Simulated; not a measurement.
# Infrared lines of NaH

NaH in the cubic space group Fm3̄m; a = 4.837 Å. The modes were computed with PBE from force constants that density-functional perturbation theory gave on 4 × 4 × 4 wavevectors. Each line is drawn with a width of 8 cm⁻¹, chosen for the plot; the lines are those of transverse modes, and the longitudinal ones of polar modes lie higher.

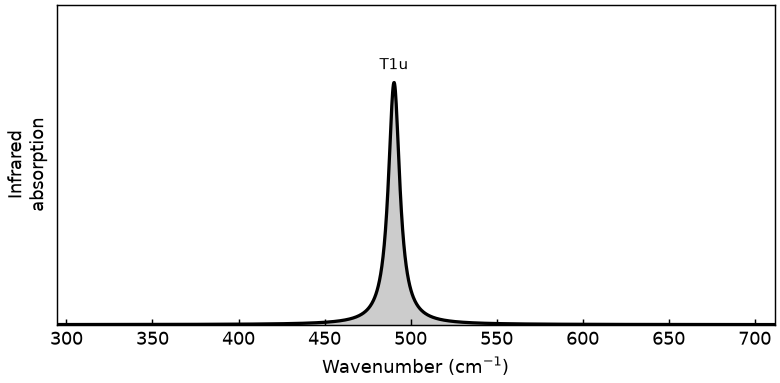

With two atoms in the primitive cell there are 3 optical modes. The two transverse ones lie at 490.4 cm⁻¹; the longitudinal one is lifted by its electric field. The vibrations raise the dielectric constant from 3.13 (electrons alone) to 10.24. By the Lyddane–Sachs–Teller relation the longitudinal partner of the single infrared mode then lies at 888 cm⁻¹.

The run (DFPT phonons, PBE, NaH, 2 atoms, k-mesh 8×8×8, cutoff 1197.3 eV, q-mesh 4×4×4) took 34 s on 4 threads of AMD EPYC 9R45 (Zen 5), shared host.
